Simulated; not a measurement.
# Al2ZnO4 (Gahnite): G0W0 under other settings

Aim: change settings of a G0W0 run on Al2ZnO4 (Gahnite) and see what moves.

Main program and level: unnamed code; G0W0 on LDA, plane waves, PAW; PAW set soft_1.

## 1. Set-up

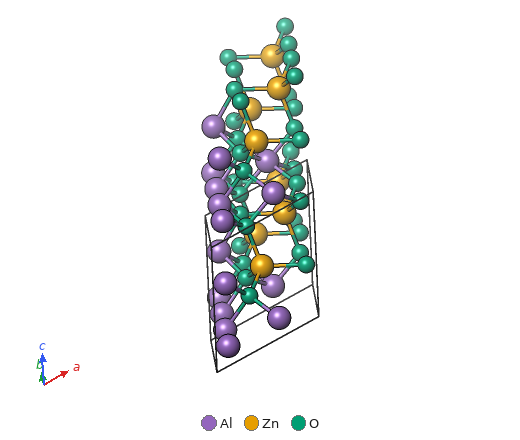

The starting structure, seen slightly off an axis (aluminium purple, zinc orange, oxygen teal). 1×2×2 cells are drawn. Bonds to atoms that aren't drawn are left out.

The cell and positions come from the Crystallography Open Database and are kept as given unless a step says otherwise.

## 2. The base run: 2×2×2 mesh, 336 empty bands, screening to 108 eV, PAW set soft_1 files

Now the one-shot GW correction: screening in the RPA, then the self-energy of the levels asked for. This step takes PAW set soft_1 files.

Input file input.yaml:

```yaml
crystal:
  lattice:
    - [0.0, 4.0427, 4.0427]
    - [4.0427, 0.0, 4.0427]
    - [4.0427, 4.0427, 0.0]
  atoms:
    - { symbol: Al, position: [0.125, 0.125, 0.125] }
    - { symbol: Al, position: [0.625, 0.125, 0.125] }
    - { symbol: Al, position: [0.125, 0.125, 0.625] }
    - { symbol: Al, position: [0.125, 0.625, 0.125] }
    - { symbol: Zn, position: [0.75, 0.75, 0.75] }
    - { symbol: Zn, position: [0.5, 0.5, 0.5] }
    - { symbol: O, position: [0.8894, 0.8894, 0.8894] }
    - { symbol: O, position: [0.9182, 0.3606, 0.3606] }
    - { symbol: O, position: [0.8894, 0.8894, 0.3318] }
    - { symbol: O, position: [0.3606, 0.9182, 0.3606] }
    - { symbol: O, position: [0.3318, 0.8894, 0.8894] }
    - { symbol: O, position: [0.3606, 0.3606, 0.3606] }
    - { symbol: O, position: [0.8894, 0.3318, 0.8894] }
    - { symbol: O, position: [0.3606, 0.3606, 0.9182] }
kpoints:
  mp_grid: { grid: [2, 2, 2] }
hamiltonian:
  xc: lda
  pseudopotentials: { kind: paw, paw: { folder: soft_1 }, xc_functional: pbe }
scf:
  occupations: { method: fixed }
gw:
  n_empty_bands: 336
  ecut_chi: 108
  qp_bands: [v4, c4]
  qp_kpoints: band_edges
  screening: { model: contour_deformation }
```

Run with:

```console
> dft run input.yaml --threads 3 --pin off --max-ram 92160MiB --backend cuda --events-out ev --progress --plain --runs-dir out --devices 1 --max-vram 13GiB
```

Numbers of over 12 decimals in the logs are rounded to 6 here.

What it wrote:

```text
GPUs: using 1 of 1 available (devices: 1).
Engine: dft, x86_64-unknown-linux-gnu
Pseudopotentials: kind: paw
Pseudopotential: Al, paw, valence charge 3, recommended cutoff 420 eV (normal), soft_1/Al.paw
Pseudopotential: Zn, paw, valence charge 12, recommended cutoff 420 eV (normal), soft_1/Zn.paw
Pseudopotential: O, paw, valence charge 6, recommended cutoff 420 eV (normal), soft_1/O.paw
Functional definition: SPW92
  exchange = slater_x
  correlation = pw_c
device memory: the entry about to start is reckoned to put 2.9 GiB on a device that reports 46.2 GiB free (of which the cap on the GPU budget leaves the run 13.0 GiB)
GPU FFT provider: cuFFT
GPU libraries: cuBLAS 13.8.2, cuFFT 12.4.0, cuSOLVER 12.3.4
Crystal: 14 atoms, lattice volume = 132.143 Å³
Basis set: ecut = 420 eV, 2637 PW (Γ)
Bands: 56, of which v1, the nominal top of the filled ones, is band 42 counted from 1 (41 counted from 0)
Symmetry: 48 space group operations
Space group: Fd-3m (ITA 227), of the structure as read, at distance tolerance 5.1e-5 Å
k-points: 3 of 8
Non-local potential: Al, projectors of the file, l = 0: 2, l = 1: 2, l = 2: 1
Non-local potential: Zn, projectors of the file, l = 0: 2, l = 1: 2, l = 2: 3, l = 3: 1
Non-local potential: O, projectors of the file, l = 0: 2, l = 1: 2, l = 2: 1
PAW form: soft (Blöchl's): semilocal exchange-correlation on the pseudo side does not see the compensation charge
PAW frozen core: Al, regenerated for the run's functional, and the local potential with it (the file was generated under x = pbe(κ = 0.804, μ = 0.219515), c = pbe(β = 0.066725))
PAW frozen core: Zn, regenerated for the run's functional, and the local potential with it (the file was generated under x = pbe(κ = 0.804, μ = 0.219515), c = pbe(β = 0.066725))
PAW frozen core: O, regenerated for the run's functional, and the local potential with it (the file was generated under x = pbe(κ = 0.804, μ = 0.219515), c = pbe(β = 0.066725))
PAW one-centre angular grid: Al, 110 points (default); XC on 64 Gauss nodes
PAW one-centre angular grid: Zn, 590 points (default); XC on 64 Gauss nodes
PAW one-centre angular grid: O, 110 points (default); XC on 64 Gauss nodes
Initial density: superposition of atomic densities (chi_scale 0.1, normalization cell, long waves kept (reshape's long-wave potential 0.23 eV rms))
Initial wavefunctions: pseudopotential atomic-orbital guess
GPU buffer pool allocated for 64000 grid points (all kernels)
GPU transforms: local potential and band sums: pruned to the plane-wave sphere, on 40×40×40
Functional: x = slater, c = lda
SCF iter   1: F=—  HF=-13009.594430 eV  |F-HF|=—  |Δ(HF+E_count)|=         —  Δρ=1.24e-1  dr2=1.44e1  ethr=3.10e-3  ⟨swp⟩=5.0  Hψ=588  notcnv=0  defer=33
[...]
NSCF: frozen V_eff on 1 k-points
device memory: the entry about to start is reckoned to put 0.8 GiB on a device that reports 43.0 GiB free (of which the cap on the GPU budget leaves the run 13.0 GiB)
NSCF: frozen V_eff on 1 k-points
SCF converged after 9 iterations
Free energy (F): -13004.513342 eV
Harris-Foulkes:  -13004.513342 eV  (|F-HF|=6.08e-9)
Internal energy: -13004.513342 eV  (E = F + TS)
E sigma→0 (E₀):  -13004.513342 eV
Fermi energy:    7.113658 eV
--- Per-component energies (eV) ---
  E_band       = 110.446880
  E_kinetic    = 1763.594573
  E_local      = -6582.901491  (includes V_loc(G=0)·N_el)
  E_nonlocal   = 2128.995831
  E_hartree    = 2493.460511
  E_xc         = -878.094573
  E_vxc        = -958.360817  (∫ρ·V_xc dr)
  E_paw        = -6654.240114  (= ΣΔE_a)
  E_vpaw       = -1227.799787  (= ΣTr[D̂ρ^β])
  E_aug_tail   = 0.006229  (compensation charges beyond the density's cutoff)
  E_ewald      = -5279.446833
  E_core_change = 4.112525  (= ΣΔE_core)
  E_smearing   = -0.000000  (= −TS)
  E_closure    = 0.000000  (closes the sum)
  Σ components = -13004.513342   (vs F -13004.513342, Δ=0.00e0)
--- Band table (eV) ---
  k-point 0: bands = [... 38 lower, 6.5910, 7.1137, 7.1137, 7.1137, 11.1204, 14.2541, 14.7724, 14.7724, ... 10 higher]
  k-point 1: bands = [... 38 lower, 6.7022, 6.7022, 6.8153, 6.8153, 13.2404, 13.4365, 15.3884, 15.8165, ... 10 higher]
  k-point 2: bands = [... 38 lower, 6.3776, 6.3776, 6.5917, 6.5917, 13.9040, 13.9040, 15.9340, 15.9340, ... 10 higher]
--- G₀W₀: contour deformation, 6 samples at zero and on the imaginary axis and 2 off it, 8 q-points, 336 empty bands' worth ---
  eigenvalues of the whole cell's RPA ε∞ on this k-mesh (on a slab, of 1 + 4πα/V) = 3.7178, 3.7178, 3.7178; static W/v taken at q = 0 is 0.268975
  bands read: the sum over 378 bands ends inside a degenerate multiplet in 2 slots, whose members it reads at an even weight; the widest, k=0: bands 378 to 380 (counted from 1) at 1/3 each
  gw.qp_kpoints: band_edges: 3 of 3 stored k-points solved, in 1 pass; an edge of the gap read off the rows below is read off those points alone
    ik  band        ε_KS         Σx   Σc(E_QP)       V_xc       Z   E_QP_lin       E_QP  E_QP is
     0    39      6.5910   -31.1020     5.0445   -24.8970  0.7872     5.4153     5.4305  root
     0    40      7.1137   -30.9398     4.9428   -24.9411  0.7883     6.0459     6.0578  root
     0    41      7.1137   -30.9398     4.9428   -24.9411  0.7883     6.0459     6.0578  root
     0    42      7.1137   -30.9398     4.9428   -24.9411  0.7883     6.0459     6.0578  root
     0    43     11.1204   -10.8628    -3.9750   -16.2286  0.8320    12.5276    12.5112  root
     0    44     14.2541    -9.9372    -4.8177   -16.5941  0.8317    16.1285    16.0932  root
     0    45     14.7724    -8.2642    -4.2581   -13.8481  0.8394    16.1150    16.0982  root
     0    46     14.7724    -8.2642    -4.2581   -13.8481  0.8394    16.1150    16.0982  root
[...]
2    43     13.9040   -11.4611    -4.1646   -17.3092  0.8190    15.6161    15.5875  root
     2    44     13.9040   -11.4611    -4.1646   -17.3092  0.8190    15.6161    15.5875  root
     2    45     15.9340    -9.6199    -4.3243   -15.4432  0.8223    17.4578    17.4329  root
     2    46     15.9340    -9.6199    -4.3243   -15.4432  0.8223    17.4578    17.4329  root
```

It took 12 s on 1 × NVIDIA H100 80GB HBM3 (shared by 6 runs) with 3 threads of AMD EPYC 7R13 (Zen 3), shared host; peak memory 1.2 GiB; 8.6 s of CPU time.

Numbers from this step:

```
bands summed                                 : 378
RPA ε∞ on this mesh (eigenvalues)            : 3.718, 3.718, 3.718
plane waves in the screening matrix          : 331
q-points in the mesh                         : 8
G0W0 gap on the mesh                         : 6.453 eV
k of the valence top                         : 0, 0, 0
k of the conduction bottom                   : 0, 0, 0
starting gap on the mesh                     : 4.007 eV
Z at the valence top                         : 0.7883
Z at the conduction bottom                   : 0.8320
least direct G0W0 gap on the computed points : 6.453 eV
```

The gap on the mesh goes from 4.01 eV to 6.45 eV, a correction of +2.45 eV. Between the two edge states, bare exchange in place of the xc potential would open the gap by 11.36 eV, and correlation takes back 8.92 eV.

## 3. Variant: plasmon pole at a typed frequency

input.yaml: that of step 2 with these lines changed.

```diff
@@ -28,6 +28,7 @@
 gw:
-  n_empty_bands: 336
-  ecut_chi: 108
+  n_empty_bands: 300
+  ecut_chi: 100
   qp_bands: [v4, c4]
   qp_kpoints: band_edges
-  screening: { model: contour_deformation }
+  screening: { model: godby_needs }
+  plasmon_pole_fit_frequency: 25
```

What it wrote:

```text
GPUs: using 1 of 1 available (devices: 1).
[...]
GPU FFT provider: cuFFT
GPU libraries: cuBLAS 13.8.2, cuFFT 12.4.0, cuSOLVER 12.3.4
Crystal: 14 atoms, lattice volume = 132.143 Å³
Basis set: ecut = 420 eV, 2637 PW (Γ)
Bands: 56, of which v1, the nominal top of the filled ones, is band 42 counted from 1 (41 counted from 0)
Symmetry: 48 space group operations
[...]
k-points: 3 of 8
[...]
GPU buffer pool allocated for 64000 grid points (all kernels)
[...]
SCF iter   1: F=—  HF=-13009.594430 eV  |F-HF|=—  |Δ(HF+E_count)|=         —  Δρ=1.24e-1  dr2=1.44e1  ethr=3.10e-3  ⟨swp⟩=5.0  Hψ=588  notcnv=0  defer=33
[...]
SCF iter   9: F=-13004.513342 eV  HF=-13004.513342 eV  |F-HF|=6.08e-9  |Δ(HF+E_count)|=   1.55e-8  Δρ=3.46e-6  dr2=1.36e-8  ethr=1.19e-10  ⟨swp⟩=15.3  Hψ=893  notcnv=0
SCF 1 converged in 9 iterations: F = -13004.513342 eV  dr2 = 1.36e-8
[...]
NSCF: frozen V_eff on 3 k-points
[...]
G₀W₀ screening: q 1/3
[... further progress lines ...]
[...]
SCF converged after 9 iterations
Free energy (F): -13004.513342 eV
[...]
Internal energy: -13004.513342 eV  (E = F + TS)
E sigma→0 (E₀):  -13004.513342 eV
Fermi energy:    7.113658 eV
[...]
--- Band table (eV) ---
  k-point 0: bands = [... 38 lower, 6.5910, 7.1137, 7.1137, 7.1137, 11.1204, 14.2541, 14.7724, 14.7724, ... 10 higher]
  k-point 1: bands = [... 38 lower, 6.7022, 6.7022, 6.8153, 6.8153, 13.2404, 13.4365, 15.3884, 15.8165, ... 10 higher]
  k-point 2: bands = [... 38 lower, 6.3776, 6.3776, 6.5917, 6.5917, 13.9040, 13.9040, 15.9340, 15.9340, ... 10 higher]
--- G₀W₀: ω_p = 25.0000 eV, 8 q-points, 300 empty bands' worth ---
[...]
GN-PPA: 201586/732677 pairs with Re ω̃² < 0 across q-mesh
[...]
0    39      6.5910   -31.1020     5.0840   -24.8970  0.8010     5.4614     5.4700  root
     0    40      7.1137   -30.9398     4.9942   -24.9411  0.8014     6.1028     6.1092  root
     0    41      7.1137   -30.9398     4.9942   -24.9411  0.8014     6.1028     6.1092  root
     0    42      7.1137   -30.9398     4.9942   -24.9411  0.8014     6.1028     6.1092  root
     0    43     11.1204   -10.8628    -3.9261   -16.2286  0.8422    12.5684    12.5601  root
     0    44     14.2541    -9.9372    -4.7191   -16.5941  0.8438    16.2090    16.1919  root
     0    45     14.7724    -8.2642    -4.2034   -13.8481  0.8522    16.1613    16.1528  root
     0    46     14.7724    -8.2642    -4.2034   -13.8481  0.8522    16.1613    16.1528  root
[...]
2    43     13.9040   -11.4611    -4.0780   -17.3092  0.8311    15.6938    15.6743  root
     2    44     13.9040   -11.4611    -4.0780   -17.3092  0.8311    15.6938    15.6743  root
     2    45     15.9340    -9.6199    -4.2386   -15.4432  0.8431    17.5394    17.5186  root
     2    46     15.9340    -9.6199    -4.2386   -15.4432  0.8431    17.5394    17.5186  root
```

The job ended after 7.7 s (1 × NVIDIA H100 80GB HBM3 (shared by 6 runs) with 3 threads; peak memory 1.2 GiB).

The G0W0 gap on the mesh is 6.451 eV.

Against the base:

| setting | base | variant |
| --- | --- | --- |
| empty bands | 336 | 300 |
| screening cutoff (eV) | 108 | 100 |
| frequency model | contour deformation | plasmon pole |
| plasmon pole fit frequency | - | 25 |

| quantity | variant | base |
| --- | --- | --- |
| starting gap on the mesh | 4.007 | 4.007 |
| G0W0 gap on the mesh | 6.451 | 6.453 |
| least direct G0W0 gap on the computed points | 6.451 | 6.453 |
| Z at the valence top | 0.801 | 0.788 |
| Z at the conduction bottom | 0.842 | 0.832 |

## 4. Variant: accuracy level

input.yaml: that of step 3 with these lines changed.

```diff
@@ -32,3 +32,3 @@
   qp_kpoints: band_edges
-  screening: { model: godby_needs }
-  plasmon_pole_fit_frequency: 25
+  screening: { model: contour_deformation }
+accuracy: high
```

What it wrote:

```text
GPUs: using 1 of 1 available (devices: 1).
[...]
GPU FFT provider: cuFFT
GPU libraries: cuBLAS 13.8.2, cuFFT 12.4.0, cuSOLVER 12.3.4
Crystal: 14 atoms, lattice volume = 132.143 Å³
Basis set: ecut = 420 eV, 2637 PW (Γ)
Bands: 56, of which v1, the nominal top of the filled ones, is band 42 counted from 1 (41 counted from 0)
Symmetry: 48 space group operations
[...]
k-points: 3 of 8
[...]
GPU buffer pool allocated for 91125 grid points (all kernels)
[...]
SCF iter   1: F=—  HF=-13009.594460 eV  |F-HF|=—  |Δ(HF+E_count)|=         —  Δρ=1.24e-1  dr2=1.44e1  ethr=3.10e-3  ⟨swp⟩=5.0  Hψ=588  notcnv=0  defer=33
[...]
SCF iter   9: F=-13004.513347 eV  HF=-13004.513347 eV  |F-HF|=6.38e-9  |Δ(HF+E_count)|=   1.49e-8  Δρ=3.52e-6  dr2=1.39e-8  ethr=1.19e-10  ⟨swp⟩=15.3  Hψ=893  notcnv=0
SCF 1 converged in 9 iterations: F = -13004.513347 eV  dr2 = 1.39e-8
[...]
G₀W₀ screening: q 1/3
[... further progress lines ...]
[...]
SCF converged after 9 iterations
Free energy (F): -13004.513347 eV
[...]
Internal energy: -13004.513347 eV  (E = F + TS)
E sigma→0 (E₀):  -13004.513347 eV
Fermi energy:    7.113657 eV
[...]
--- Band table (eV) ---
  k-point 0: bands = [... 38 lower, 6.5910, 7.1137, 7.1137, 7.1137, 11.1204, 14.2541, 14.7724, 14.7724, ... 10 higher]
  k-point 1: bands = [... 38 lower, 6.7022, 6.7022, 6.8153, 6.8153, 13.2404, 13.4365, 15.3884, 15.8165, ... 10 higher]
  k-point 2: bands = [... 38 lower, 6.3776, 6.3776, 6.5917, 6.5917, 13.9040, 13.9040, 15.9340, 15.9340, ... 10 higher]
[...]
0    39      6.5910   -31.1020     5.0712   -24.8970  0.7876     5.4426     5.4572  root
     0    40      7.1137   -30.9398     4.9754   -24.9411  0.7888     6.0791     6.0904  root
     0    41      7.1137   -30.9398     4.9754   -24.9411  0.7888     6.0791     6.0904  root
     0    42      7.1137   -30.9398     4.9754   -24.9411  0.7888     6.0791     6.0904  root
     0    43     11.1204   -10.8628    -3.9670   -16.2286  0.8323    12.5361    12.5192  root
     0    44     14.2541    -9.9372    -4.7934   -16.5941  0.8317    16.1543    16.1175  root
     0    45     14.7724    -8.2642    -4.2474   -13.8481  0.8392    16.1261    16.1088  root
     0    46     14.7724    -8.2642    -4.2474   -13.8481  0.8392    16.1261    16.1088  root
[...]
2    43     13.9040   -11.4611    -4.1368   -17.3092  0.8193    15.6454    15.6154  root
     2    44     13.9040   -11.4611    -4.1368   -17.3092  0.8193    15.6454    15.6154  root
     2    45     15.9340    -9.6199    -4.3033   -15.4432  0.8224    17.4799    17.4539  root
     2    46     15.9340    -9.6199    -4.3033   -15.4432  0.8224    17.4799    17.4539  root
```

Run time: 7.8 s. Hardware: 1 × NVIDIA H100 80GB HBM3 (shared by 6 runs) with 3 threads; peak memory 1.2 GiB; 11 s of CPU time.

The G0W0 gap on the mesh is 6.429 eV.

Against the base:

| setting | base | variant |
| --- | --- | --- |
| empty bands | 336 | 300 |
| screening cutoff (eV) | 108 | 100 |
| accuracy | - | high |

| quantity | variant | base |
| --- | --- | --- |
| starting gap on the mesh | 4.007 | 4.007 |
| G0W0 gap on the mesh | 6.429 | 6.453 |
| least direct G0W0 gap on the computed points | 6.429 | 6.453 |
| Z at the valence top | 0.789 | 0.788 |
| Z at the conduction bottom | 0.832 | 0.832 |

## 5. Outcome

| Item | Value |
| --- | --- |
| base | 6.45 eV, 12 s |
| plasmon pole at a typed frequency | 6.45 eV, 7.7 s |
| accuracy level | 6.43 eV, 7.8 s |

In words: Plasmon pole at a typed frequency: the gap moves by −0.002 eV. The variant differs from the base in empty bands, screening cutoff, frequency model and plasmon pole fit frequency together, so the change can't be laid to one of them. Accuracy level: the gap moves by −0.02 eV. The variant differs from the base in empty bands, screening cutoff and accuracy together, so the change can't be laid to one of them. All runs here use a coarse mesh and modest cutoffs; they test settings and are not final values. The 2×2×2 mesh is coarse for this cell (its supercell is 11 Å along the shortest edge). The RPA ε∞ on it, from the LDA start, is 3.72; such meshes misread the long-range screening, most where the gap is narrow. A d shell, filled or nearly so, lies near the gap. One-shot GW converges very slowly in bands there, not always from below, and on a semilocal start the gap tends to come out low; starts rich in exact exchange can overshoot instead.

[Paths, hosts, dates, memory and timing lines, banners, echoed tables and standing remarks are left out of the program output.]

[Logs are printed without paths, hosts, clocks, repeated set-up lines and the standing remarks that a program may print on its own settings, such as how far it seeks lower states.]

[Runs of the session that timed out or met a known fault of the program may be left out.]

[Cells called generated may have been cut or substituted from an entry of the Crystallography Open Database or the Materials Project.]

[Hosts, paths, dates, database ids (printed as entryN), source tags and the programs' standing remarks are cut or masked in the printed files.]
